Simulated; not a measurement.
# V_F-Ga_Mg in MgF2 (P4_2/mnm), charge −1

One charge state (−1) of a complex in MgF2 (P4_2/mnm), run in a cell of 72 host atoms with 1 site emptied and Ga put on another atom's site.

Calculated with an electronic-structure code; plane-wave PAW DFT, PBEsol; relaxation and single points of a defect supercell at fixed charge in a uniform background.

In doubt: warnings of the run leave room for a lower electronic state, so energies may not be the lowest and differences between runs may mislead.

## 1. The structure

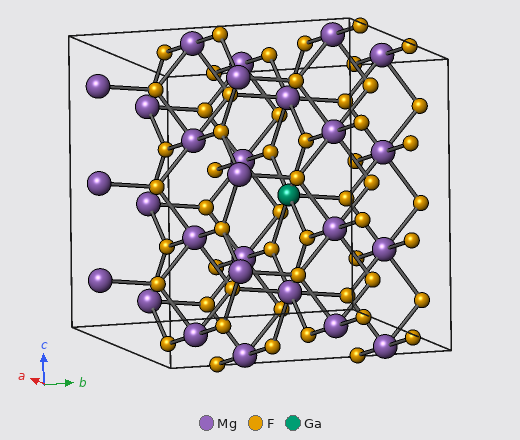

The cell as given, slightly off an axis (magnesium purple, fluorine orange, gallium teal). Some periodic images of atoms are drawn too.

The cell holds 71 atoms: 23 Mg, 47 F and 1 Ga. Its edges and angles: a = 9.279 Å, b = 9.279 Å, c = 9.191 Å, α = 90.0°, β = 90.0°, γ = 90.0°. It derives from MgF2 (space group P4_2/mnm). Nearest the centre at fractional (0.326, 0.674, 0.500): Ga25 at 1.00 Å, F28 at 2.24 Å, F32 at 2.24 Å, F27 at 2.24 Å, F34 at 2.24 Å, Mg61 at 2.75 Å, Mg67 at 2.75 Å, F29 at 2.99 Å. The cell carries charge −1.

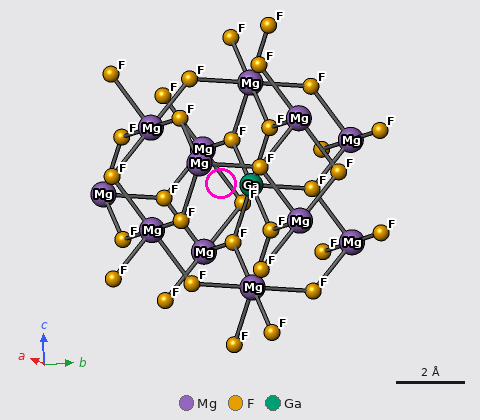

The atoms within 5 Å of the centre. A ring marks the centre wherever it is empty.

Screening for the image-charge correction: ε∞ = (2.03, 2.03, 2.06), ε0 = (5.73, 5.73, 4.84), from a response run on this crystal (DFPT, PBEsol) at that run's own cell.

The cell's shortest repeat is 9.2 Å.

The run is spin-polarised, with the moment locked to 1 μB.

## 2. Relaxing the atoms, PBEsol

Random displacements of about 0.05 Å break the site symmetry at the start, so that the relaxation can reach a distorted minimum if there is one. Forces are taken at one point at (¼, ¼, ¼). The cell holds 1 electron more than the neutral one, with a uniform background that keeps it neutral on the whole. The electron count is odd, so at least one spin is unpaired; this run locks the moment at 1 μB.

qm1_M1.relax/input.yaml

```yaml
crystal:
  lattice:
    - [9.27873723, 0.0, 0.0]
    - [0.0, 9.27873723, 0.0]
    - [0.0, 0.0, 9.19092355]
  atoms:
    - { symbol: Mg, position: [0.25, 0.25, 0.16666667] }
    - { symbol: Mg, position: [0.0, 0.0, 0.0] }
    - { symbol: F, position: [0.34826869, 0.34826869, 0.0] }
    - { symbol: F, position: [0.40173131, 0.09826869, 0.16666667] }
    - { symbol: F, position: [0.15173131, 0.15173131, 0.0] }
    - { symbol: F, position: [0.09826869, 0.40173131, 0.16666667] }
    - { symbol: Mg, position: [0.25, 0.25, 0.5] }
    - { symbol: Mg, position: [0.0, 0.0, 0.33333333] }
    - { symbol: F, position: [0.34826869, 0.34826869, 0.33333333] }
    - { symbol: F, position: [0.40173131, 0.09826869, 0.5] }
    - { symbol: F, position: [0.15173131, 0.15173131, 0.33333333] }
    - { symbol: F, position: [0.09826869, 0.40173131, 0.5] }
    - { symbol: Mg, position: [0.25, 0.25, 0.83333333] }
    - { symbol: Mg, position: [0.0, 0.0, 0.66666667] }
    - { symbol: F, position: [0.34826869, 0.34826869, 0.66666667] }
    - { symbol: F, position: [0.40173131, 0.09826869, 0.83333333] }
    - { symbol: F, position: [0.15173131, 0.15173131, 0.66666667] }
    - { symbol: F, position: [0.09826869, 0.40173131, 0.83333333] }
    - { symbol: Mg, position: [0.25, 0.75, 0.16666667] }
    - { symbol: Mg, position: [0.0, 0.5, 0.0] }
    - { symbol: F, position: [0.34826869, 0.84826869, 0.0] }
    - { symbol: F, position: [0.40173131, 0.59826869, 0.16666667] }
    - { symbol: F, position: [0.15173131, 0.65173131, 0.0] }
    - { symbol: F, position: [0.09826869, 0.90173131, 0.16666667] }
    - { symbol: Ga, position: [0.25, 0.75, 0.5] }
    - { symbol: Mg, position: [0.0, 0.5, 0.33333333] }
    - { symbol: F, position: [0.34826869, 0.84826869, 0.33333333] }
    - { symbol: F, position: [0.15173131, 0.65173131, 0.33333333] }
    - { symbol: F, position: [0.09826869, 0.90173131, 0.5] }
    - { symbol: Mg, position: [0.25, 0.75, 0.83333333] }
    - { symbol: Mg, position: [0.0, 0.5, 0.66666667] }
    - { symbol: F, position: [0.34826869, 0.84826869, 0.66666667] }
    - { symbol: F, position: [0.40173131, 0.59826869, 0.83333333] }
    - { symbol: F, position: [0.15173131, 0.65173131, 0.66666667] }
    - { symbol: F, position: [0.09826869, 0.90173131, 0.83333333] }
    - { symbol: Mg, position: [0.75, 0.25, 0.16666667] }
    - { symbol: Mg, position: [0.5, 0.0, 0.0] }
    - { symbol: F, position: [0.84826869, 0.34826869, 0.0] }
    - { symbol: F, position: [0.90173131, 0.09826869, 0.16666667] }
    - { symbol: F, position: [0.65173131, 0.15173131, 0.0] }
    - { symbol: F, position: [0.59826869, 0.40173131, 0.16666667] }
    - { symbol: Mg, position: [0.75, 0.25, 0.5] }
    - { symbol: Mg, position: [0.5, 0.0, 0.33333333] }
    - { symbol: F, position: [0.84826869, 0.34826869, 0.33333333] }
    - { symbol: F, position: [0.90173131, 0.09826869, 0.5] }
    - { symbol: F, position: [0.65173131, 0.15173131, 0.33333333] }
    - { symbol: F, position: [0.59826869, 0.40173131, 0.5] }
    - { symbol: Mg, position: [0.75, 0.25, 0.83333333] }
    - { symbol: Mg, position: [0.5, 0.0, 0.66666667] }
    - { symbol: F, position: [0.84826869, 0.34826869, 0.66666667] }
    - { symbol: F, position: [0.90173131, 0.09826869, 0.83333333] }
    - { symbol: F, position: [0.65173131, 0.15173131, 0.66666667] }
    - { symbol: F, position: [0.59826869, 0.40173131, 0.83333333] }
    - { symbol: Mg, position: [0.75, 0.75, 0.16666667] }
    - { symbol: Mg, position: [0.5, 0.5, 0.0] }
    - { symbol: F, position: [0.84826869, 0.84826869, 0.0] }
    - { symbol: F, position: [0.90173131, 0.59826869, 0.16666667] }
    - { symbol: F, position: [0.65173131, 0.65173131, 0.0] }
    - { symbol: F, position: [0.59826869, 0.90173131, 0.16666667] }
    - { symbol: Mg, position: [0.75, 0.75, 0.5] }
    - { symbol: Mg, position: [0.5, 0.5, 0.33333333] }
    - { symbol: F, position: [0.84826869, 0.84826869, 0.33333333] }
    - { symbol: F, position: [0.90173131, 0.59826869, 0.5] }
    - { symbol: F, position: [0.65173131, 0.65173131, 0.33333333] }
    - { symbol: F, position: [0.59826869, 0.90173131, 0.5] }
    - { symbol: Mg, position: [0.75, 0.75, 0.83333333] }
    - { symbol: Mg, position: [0.5, 0.5, 0.66666667] }
    - { symbol: F, position: [0.84826869, 0.84826869, 0.66666667] }
    - { symbol: F, position: [0.90173131, 0.59826869, 0.83333333] }
    - { symbol: F, position: [0.65173131, 0.65173131, 0.66666667] }
    - { symbol: F, position: [0.59826869, 0.90173131, 0.83333333] }
  host:
    repeats: [2, 2, 3]
    atoms:
      - { symbol: Mg, position: [0.5, 0.5, 0.5] }
      - { symbol: Mg, position: [0.0, 0.0, 0.0] }
      - { symbol: F, position: [0.69653738, 0.69653738, 0.0] }
      - { symbol: F, position: [0.80346262, 0.19653738, 0.5] }
      - { symbol: F, position: [0.30346262, 0.30346262, 0.0] }
      - { symbol: F, position: [0.19653738, 0.80346262, 0.5] }
total_charge: -1
basis:
  ecutwfc: 420
  xc_grid: 2
hamiltonian:
  xc: pbesol
  pseudopotentials: { kind: paw, paw: { folder: soft_1 }, xc_functional: pbe }
kpoints:
  mp_grid: { grid: [1, 1, 1], shift: [0.25, 0.25, 0.25] }
magnetization:
  spin_polarized: true
  initial_magnetization: 1
  spin_locking: { lock_magnetization: hard }
scf:
  occupations: { method: fixed }
  max_iter: 100
output:
  forces: true
  charged_corrections:
    epsilon: [2.03, 2.03, 2.06]
    static_epsilon: [5.73, 5.73, 4.84]
    defect_position: [0.325866, 0.674134, 0.5]
relax:
  f_tol: 0.02
  max_steps: 80
  random_displacement: { amplitude: 0.05, seed: 5777 }
checkpoint:
  write: "../qm1_M1.relax.run"
  compress: false
  write_wavefunctions: true
  write_every: 100000
```

On the command line:

```bash
> dft run input.yaml --threads 4 --pin off --max-ram 15073MiB --backend cpu --events-out ev --progress --plain --runs-dir out
```

Numbers of over 12 decimals in the logs are rounded to 6 here.

The program printed:

```text
[... repeated set-up lines and file paths are left out, and long positions are rounded to six places ...]
Engine: dft, aarch64-unknown-linux-gnu
Pseudopotentials: kind: paw
Pseudopotential: Mg, paw, valence charge 10, recommended cutoff 420 eV (normal), soft_1/Mg.paw
Pseudopotential: F, paw, valence charge 7, recommended cutoff 420 eV (normal), soft_1/F.paw
Pseudopotential: Ga, paw, valence charge 13, recommended cutoff 420 eV (normal), soft_1/Ga.paw
Functional definition: PBEsol
  exchange = pbesol_x
  correlation = pbesol_c
Crystal: 71 atoms, lattice volume = 791.292 Å³
Basis set: ecut = 420 eV, 15483 PW (Γ), exchange–correlation on 128×128×128 points (8 copies of the dense FFT grid, shifted against one another)
Bands: 358, of which v1, the nominal top of the filled ones, is band 287 counted from 1 (286 counted from 0)
Symmetry: 1 space group operations
k-points: 1
Non-local potential: Mg, projectors of the file, l = 0: 3, l = 1: 2, l = 2: 1
Non-local potential: F, projectors of the file, l = 0: 2, l = 1: 2, l = 2: 1
Non-local potential: Ga, projectors of the file, l = 0: 2, l = 1: 2, l = 2: 3, l = 3: 1
PAW form: soft (Blöchl's): semilocal exchange-correlation on the pseudo side does not see the compensation charge
PAW frozen core: Mg, regenerated for the run's functional, and the local potential with it (the file was generated under x = pbe(κ = 0.804, μ = 0.219515), c = pbe(β = 0.066725))
PAW frozen core: F, regenerated for the run's functional, and the local potential with it (the file was generated under x = pbe(κ = 0.804, μ = 0.219515), c = pbe(β = 0.066725))
PAW frozen core: Ga, regenerated for the run's functional, and the local potential with it (the file was generated under x = pbe(κ = 0.804, μ = 0.219515), c = pbe(β = 0.066725))
PAW one-centre angular grid: Mg, 110 points (default); XC on 64 Gauss nodes
PAW one-centre angular grid: F, 110 points (default); XC on 64 Gauss nodes
PAW one-centre angular grid: Ga, 590 points (default); XC on 64 Gauss nodes
Initial density: superposition of atomic densities (chi_scale 0.1, normalization cell, long waves kept (reshape's long-wave potential 0.43 eV rms))
Starting moments: Σ|m| = 1 μB on 71 of 71 sites
Initial wavefunctions: pseudopotential atomic-orbital guess
Functional: x = pbesol(κ = 0.804, μ = 0.123457), c = pbesol(β = 0.046)
SCF iter   1: F=—  HF=-85473.622152 eV  |F-HF|=—  |Δ(HF+E_count)|=         —  Δρ=6.15e-2 (↑6.03e-2 ↓6.15e-2)  dr2=8.73e1  dr2_m=9.78e-2  M=1.000 μB ∫|m|=1.089 μB  β_m=0.30  ethr=3.10e-3  ⟨swp⟩=4.0  Hψ=2130  notcnv=0  defer=138
preconditioner: auto → Resta (q_TF=auto, 2.585 Å⁻¹)  ε∞=3.7  [insulator: Δε(μ)=1.229 eV  Ē_g=13.527 eV  n_scr=250 (ndim 8)  ℏωp=22.3 eV  f_vac=0.006  ε∞_Penn≈3.7]
spin=Collinear: Resta preconditioning applied to the charge; magnetization (m = ρ↑ − ρ↓) channel mixes plain (no charge-response kernel on spin).
SCF iter   2: F=—  HF=-85453.860434 eV  |F-HF|=—  |Δ(HF+E_count)|=    1.98e1  Δρ=3.49e-2 (↑3.38e-2 ↓3.49e-2)  dr2=3.35e1  dr2_m=4.80e-2  M=1.000 μB ∫|m|=1.083 μB  β_m=0.48  ethr=3.10e-3  ⟨swp⟩=2.5  Hψ=1307  notcnv=0  defer=130
SCF iter   3: F=—  HF=-85444.562538 eV  |F-HF|=—  |Δ(HF+E_count)|=    9.30e0  Δρ=1.09e-2 (↑1.05e-2 ↓1.09e-2)  dr2=4.53e0  dr2_m=5.08e-3  M=1.000 μB ∫|m|=1.068 μB  β_m=0.63  ethr=3.10e-3  ⟨swp⟩=3.0  Hψ=1304  notcnv=0  defer=139
SCF iter   4: F=—  HF=-85443.532272 eV  |F-HF|=—  |Δ(HF+E_count)|=    1.03e0  Δρ=4.75e-3 (↑4.75e-3 ↓2.85e-3)  dr2=7.85e-1  dr2_m=4.71e-2  M=1.000 μB ∫|m|=1.079 μB  β_m=0.74  ethr=7.90e-4  ⟨swp⟩=2.0  Hψ=1070  notcnv=0  defer=136
SCF iter   5: F=—  HF=-85443.457337 eV  |F-HF|=—  |Δ(HF+E_count)|=   7.49e-2  Δρ=3.14e-3 (↑3.14e-3 ↓1.28e-3)  dr2=2.85e-1  dr2_m=1.37e-2  M=1.000 μB ∫|m|=1.065 μB  β_m=0.67  ethr=1.37e-4  ⟨swp⟩=2.5  Hψ=1066  notcnv=0  defer=139
SCF iter   6: F=—  HF=-85443.444813 eV  |F-HF|=—  |Δ(HF+E_count)|=   1.25e-2  Δρ=1.64e-3 (↑1.64e-3 ↓8.01e-4)  dr2=8.67e-2  dr2_m=3.29e-3  M=1.000 μB ∫|m|=1.061 μB  β_m=0.64  ethr=4.97e-5  ⟨swp⟩=3.0  Hψ=885  notcnv=0  defer=139
SCF iter   7: F=—  HF=-85443.443254 eV  |F-HF|=—  |Δ(HF+E_count)|=   1.56e-3  Δρ=1.23e-3 (↑1.23e-3 ↓3.31e-4)  dr2=4.35e-2  dr2_m=2.55e-3  M=1.000 μB ∫|m|=1.057 μB  β_m=0.73  ethr=1.51e-5  ⟨swp⟩=2.5  Hψ=975  notcnv=0  defer=139
SCF iter   8: F=—  HF=-85443.444152 eV  |F-HF|=—  |Δ(HF+E_count)|=   8.98e-4  Δρ=6.10e-4 (↑6.10e-4 ↓2.84e-4)  dr2=1.24e-2  dr2_m=5.84e-4  M=1.000 μB ∫|m|=1.058 μB  β_m=0.62  ethr=7.58e-6  ⟨swp⟩=2.5  Hψ=974  notcnv=0  defer=139
SCF iter   9: F=—  HF=-85443.443282 eV  |F-HF|=—  |Δ(HF+E_count)|=   8.70e-4  Δρ=3.38e-4 (↑3.38e-4 ↓6.94e-5)  dr2=2.95e-3  dr2_m=1.93e-4  M=1.000 μB ∫|m|=1.062 μB  β_m=0.81  ethr=2.16e-6  ⟨swp⟩=2.5  Hψ=882  notcnv=0  defer=139
SCF iter  10: F=—  HF=-85443.445046 eV  |F-HF|=—  |Δ(HF+E_count)|=   1.76e-3  Δρ=1.58e-4 (↑1.58e-4 ↓6.43e-5)  dr2=9.23e-4  dr2_m=4.62e-5  M=1.000 μB ∫|m|=1.062 μB  β_m=0.69  ethr=5.15e-7  ⟨swp⟩=2.0  Hψ=726  notcnv=0  defer=139
SCF iter  11: F=—  HF=-85443.445037 eV  |F-HF|=—  |Δ(HF+E_count)|=   9.09e-6  Δρ=1.54e-4 (↑1.54e-4 ↓3.25e-5)  dr2=8.26e-4  dr2_m=4.60e-5  M=1.000 μB ∫|m|=1.062 μB  β_m=0.85  ethr=1.61e-7  ⟨swp⟩=1.5  Hψ=650  notcnv=0  defer=139
[...]
relax step   3: F+E_penalty+E_count = -85446.06325223 eV  Δ(F+E_penalty+E_count) = -1.356e0 eV  max|allowed force component| = 7.774e-1 eV/Å  Δτ_max = 0.1971 Å  (7 SCF iters, dr2 threshold 1.00e-4 eV, accepted)
relax step   4: F+E_penalty+E_count = -85446.44496011 eV  Δ(F+E_penalty+E_count) = -3.817e-1 eV  max|allowed force component| = 3.729e-1 eV/Å  Δτ_max = 0.1485 Å  (6 SCF iters, dr2 threshold 1.00e-4 eV, accepted)
relax step   5: F+E_penalty+E_count = -85446.48884497 eV  Δ(F+E_penalty+E_count) = -4.388e-2 eV  max|allowed force component| = 3.056e-1 eV/Å  Δτ_max = 0.1506 Å  (6 SCF iters, dr2 threshold 2.58e-5 eV, accepted)
relax step   6: F+E_penalty+E_count = -85446.54211913 eV  Δ(F+E_penalty+E_count) = -5.327e-2 eV  max|allowed force component| = 1.024e-1 eV/Å  Δτ_max = 0.0529 Å  (6 SCF iters, dr2 threshold 2.15e-5 eV, accepted)
relax step   7: F+E_penalty+E_count = -85446.55160677 eV  Δ(F+E_penalty+E_count) = -9.488e-3 eV  max|allowed force component| = 3.774e-2 eV/Å  Δτ_max = 0.0429 Å  (6 SCF iters, dr2 threshold 1.18e-6 eV, accepted)
[...]
relax step   8: F+E_penalty+E_count = -85446.55274859 eV  Δ(F+E_penalty+E_count) = -1.142e-3 eV  max|allowed force component| = 7.379e-3 eV/Å  Δτ_max = 0.0099 Å  (6 SCF iters, accepted)
NSCF: frozen V_eff on 1 k-points
the band table was solved once a step of the walk had ended and its energy, with any forces and stress, was formed, with the checks that follow a solve (2979 applications of the Hamiltonian). They found nothing against the state; [...]
SCF converged after 6 iterations
Stability checked in part: among states of this total moment the steps that led to this state did not find it unstable. No probe was made; neither looks for a lower state of another moment (fixed_total_moment; see scf.lower_state_search)
Magnetization: 1.0000 μB (287.0000 up, 286.0000 down)
Absolute magnetization: 1.0593 μB (∫|ρ↑−ρ↓|, with the PAW one-centre terms)
Spin contamination: 0.0034 ħ² per cell (⟨S²⟩ above its minimum at these occupations)
Per-site moments (μB) at R_I (Å): [(0.000332081, 0.816142), (2.7849335387434246e-5, 0.816059), (0.000184808, 0.821578), [... 68 left out ...]
Free energy (F): -85446.552749 eV
Harris-Foulkes:  -85446.552749 eV  (|F-HF|=1.29e-8)
Internal energy: -85446.552749 eV  (E = F + TS)
E sigma→0 (E₀):  -85446.552749 eV
Fermi energy:    8.480435 (↑ 8.480435, ↓ 4.803318) eV
--- Per-component energies (eV) ---
  E_band       = -9590.942795
  E_kinetic    = 11103.343676
  E_local      = -65897.053920  (includes V_loc(G=0)·N_el)
  E_nonlocal   = 8508.116224
  E_hartree    = 23485.962665
  E_xc         = -4277.134234
  E_vxc        = -5499.202256  (∫ρ·V_xc dr)
  E_paw        = -17925.530152  (= ΣΔE_a)
  E_vpaw       = -4778.108903  (= ΣTr[D̂ρ^β])
  E_aug_tail   = 0.028944  (compensation charges beyond the density's cutoff)
  E_ewald      = -40448.497568
  E_core_change = 4.211618  (= ΣΔE_core)
  E_smearing   = -0.000000  (= −TS)
  E_closure    = 0.000000  (closes the sum)
  E_deformation_potential = -12.793089  (in the stress; not in F)
  Σ components = -85446.552749   (vs F -85446.552749, Δ=0.00e0)
--- Forces (eV/Å), atoms counted from 1 ---
  atom   1  Mg     0.00398772     0.00302353     0.00048699
  atom   2  Mg    -0.00345634     0.00591384     0.00069914
  [... 16 atoms left out ...]
  atom  19  Mg     0.00269132     0.00102957     0.00147885
  [... 5 atoms left out ...]
  atom  25  Ga     0.00691904    -0.00482680     0.00248189
  [... 1 atom left out ...]
  atom  27  F      0.00072261     0.00496391    -0.00230443
  atom  28  F     -0.00665588    -0.00367556    -0.00420356
  atom  29  F      0.00248380    -0.00404660     0.00042993
  [... 2 atoms left out ...]
  atom  32  F      0.00197650     0.00396642    -0.00118966
  atom  33  F      0.00048652    -0.00032134     0.00384231
  atom  34  F     -0.00578694    -0.00474401     0.00009514
  [... 26 atoms left out ...]
  atom  61  Mg     0.00189467    -0.00451641     0.00429217
  [... 5 atoms left out ...]
  atom  67  Mg     0.00087379    -0.00369322    -0.00424646
  [... 4 atoms left out ...]
  max |Σ_I F_I| component: 4.68e-5 eV/Å
--- Charged-cell corrections in eV (Makov–Payne, q = -1.000 e, ε = [5.730, 5.730, 4.840]) ---
  F (periodic)     = -85446.552749  (uncorrected; the corrections below are reported, never added to it)
  E_corr1          = +0.406973  (monopole, q²α_M/2ε̄L, of the cell on which ε is isotropic)
  F Makov-Payne    = -85446.145776  (F + E_corr1; no measured alignment; for a localised charge, not one spread in a band: unchecked)
  no potential alignment in this run, which stands beside a crystal: run the host's input off dft write-host-input, and read the two finished runs by dft place-levels (neither reads a slab, a wire or a sheet, whose cell leaves a vacuum)
--- Band table (eV) ---
  k-point 0 ↑: bands = ["-68.4283", "-68.4271", "-68.4259", "-68.4246", [... 350 left out ...] "17.6878", "17.7723", "17.8052", "17.8330"]
  k-point 0 ↓: bands = ["-68.4279", "-68.4267", "-68.4258", "-68.4245", [... 350 left out ...] "17.7172", "17.7863", "17.8245", "17.8640"]
--- Relaxed structure (8 steps of the walk, 8 accepted, 0 SCFs on fresh bases) ---
  F+E_penalty+E_count = -85446.55274859 eV   max|allowed force component| = 7.379e-3 eV/Å
  atoms:
    - { symbol: Mg, position: [0.248725, 0.250268, 0.166493] }
    - { symbol: Mg, position: [-0.001086, 0.000761, 0.000457] }
    [... 16 atoms left out ...]
    - { symbol: Mg, position: [0.248548, 0.751101, 0.165678] }
    [... 5 atoms left out ...]
    - { symbol: Ga, position: [0.299218, 0.700551, 0.500447] }
    [... 1 atom left out ...]
    - { symbol: F, position: [0.360265, 0.854715, 0.308167] }
    - { symbol: F, position: [0.144866, 0.639686, 0.308325] }
    - { symbol: F, position: [0.090193, 0.909623, 0.500439] }
    [... 2 atoms left out ...]
    - { symbol: F, position: [0.360077, 0.854986, 0.692968] }
    - { symbol: F, position: [0.402549, 0.597064, 0.836015] }
    - { symbol: F, position: [0.144765, 0.639620, 0.692858] }
    [... 26 atoms left out ...]
    - { symbol: Mg, position: [0.499109, 0.500632, 0.334722] }
    [... 5 atoms left out ...]
    - { symbol: Mg, position: [0.499113, 0.500634, 0.666169] }
    [... 4 atoms left out ...]
```

The job ended after 3.1 min (4 threads of Arm Neoverse V2, shared host; peak memory 3.2 GiB).

(Continued in part 2 of 2.)

[Logs are printed without paths, hosts, clocks, repeated set-up lines and the standing remarks that a program may print on its own settings, such as how far it seeks lower states.]

[Hosts, paths, dates, database ids (printed as entryN), source tags and the programs' standing remarks are cut or masked in the printed files.]

[A defect's name tells the site on which it was built; relaxed atoms can leave that site.]

[For some hosts the program warned that the k-mesh of the response run may be too coarse for force constants and the static dielectric constant; such warnings are not shown here.]
